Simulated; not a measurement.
**SiNH5 (singlet): trial inputs and their diagnosis at distance N1–H4 along a hydrogen transfer = 1.694 Å**

2 inputs are run for SiNH5 (singlet) as typed; the log has to tell whether the result can be used and what must change.

Method: the settings change from run to run; program: unnamed code, Gaussian basis.

10 further runs of the same task are left out: 2 for a mislabelled method, 8 that didn't finish.

**1. The geometry**

The geometry derives from fragments relaxed apart (PBE0/def2-TZVP) and kept rigid, so it is no stationary point. A hydrogen atom is moved between rigid fragments.

7 atoms, charge 0, spin multiplicity 1.

Atoms are counted from 1 here; the program's logs count them from 0.

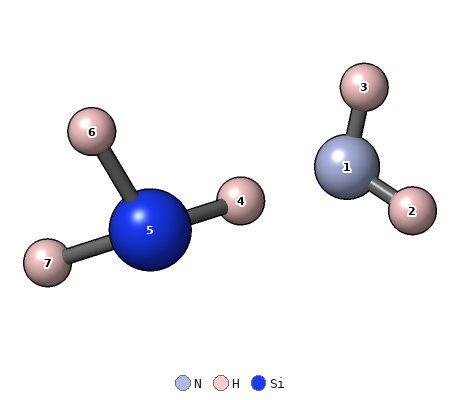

The structure; nitrogen light blue, hydrogen pink, silicon blue; atoms are numbered from 1 in the order of the file.

**2. Try 1**

Contents of in.yaml:

```yaml
crystal:
  periodic: [false, false, false]
  atoms:
    - {symbol: N, position_ang: [-2.051264, 0.025300, -0.018825]}
    - {symbol: H, position_ang: [-2.348544, 0.993134, -0.018825]}
    - {symbol: H, position_ang: [-2.348543, -0.376999, 0.861435]}
    - {symbol: H, position_ang: [-0.357264, 0.025300, -0.018825]}
    - {symbol: Si, position_ang: [1.082736, 0.025300, -0.018825]}
    - {symbol: H, position_ang: [1.694916, -0.848984, 1.071187]}
    - {symbol: H, position_ang: [1.694916, -0.848984, -1.108837]}
basis:
  gaussian: {orbitals: "6-31G*"}
magnetization: {spin_polarized: false}
correlation: {method: ccsd_t, frozen_orbitals: {"N": 9}}
output: {forces: true}
```

On the command line:

```
$ dft run in.yaml --threads 1 --pin off --events-out ev --progress --plain --max-ram 2393MiB
```

The program printed:

```text
Functional definition: HF
  name "HF"
  cite "Fock, Z. Phys. 61, 126 (1930) doi:10.1007/BF01340294"
  parent pbe
  exchange = exact_x
  correlation = 0
Error: "frozen_orbitals" has no count for H
```

It took 0.09 s on 1 thread of Intel Xeon Platinum 8488C, shared host.

Diagnosis: The run was refused. The frozen-orbital counts are incomplete or too large. Fix: leave frozen_orbitals out, or give each element a count that its core has.

**3. Try 2**

Contents of in.yaml:

```yaml
crystal:
  periodic: [false, false, false]
  atoms:
    - {symbol: N, position_ang: [-2.051264, 0.025300, -0.018825]}
    - {symbol: H, position_ang: [-2.348544, 0.993134, -0.018825]}
    - {symbol: H, position_ang: [-2.348543, -0.376999, 0.861435]}
    - {symbol: H, position_ang: [-0.357264, 0.025300, -0.018825]}
    - {symbol: Si, position_ang: [1.082736, 0.025300, -0.018825]}
    - {symbol: H, position_ang: [1.694916, -0.848984, 1.071187]}
    - {symbol: H, position_ang: [1.694916, -0.848984, -1.108837]}
basis:
  gaussian: {orbitals: 6-31G}
correlation: {active_space: {ras: {orbitals: [7, 0, 19], electrons: 15, max_holes: 2, max_particles: 2}, fixed_orbitals: true}}
accuracy: high
```

Launched as before.

The program printed:

```text
Functional definition: HF
  name "HF"
  cite "Fock, Z. Phys. 61, 126 (1930) doi:10.1007/BF01340294"
  parent pbe
  exchange = exact_x
  correlation = 0
767 factors; integrals over basis functions are off by at most 4.3e-9 eV
mean field evaluation 1: about -9409.6729 eV, gradient 3.9e1 eV
mean field evaluation 2: about -9409.6724 eV, gradient 3.9e1 eV
mean field evaluation 4: about -9414.2510 eV, gradient 4.8e0 eV
mean field evaluation 8: about -9414.5154 eV, gradient 6.5e-2 eV
mean field evaluation 16: about -9411.1546 eV, gradient 6.9e-1 eV
mean field -9414.51505989 eV, -345.9770470634 hartree, gradient 2.8e-8 eV, S^2 0.000000; 1 other end points of the search recorded, 0 dependent functions left out
reference -9414.51505989 eV, -345.9770470634 hartree; 13, 13 occupied and 19, 19 virtual orbitals, 767 factors
Error: 15 electrons in 26 orbitals form no window around the highest filled level of the reference
```

It took 1.2 s on 1 thread of Intel Xeon Platinum 8488C, shared host.

What is wrong: The run stopped with an error. The electron count of the restricted space is wrong. To mend it, count the correlated electrons again.

**4. Summary**

| try | level | ended | cause | time |
| --- | --- | --- | --- | --- |
| 1 | CCSD(T) on RHF/6-31G* | refused | the frozen-orbital counts are incomplete or too large | 0.09 s |
| 2 | CISD/6-31G | stopped by an error | the electron count of the restricted space is wrong | 1.2 s |

1 refused, 1 stopped by an error.
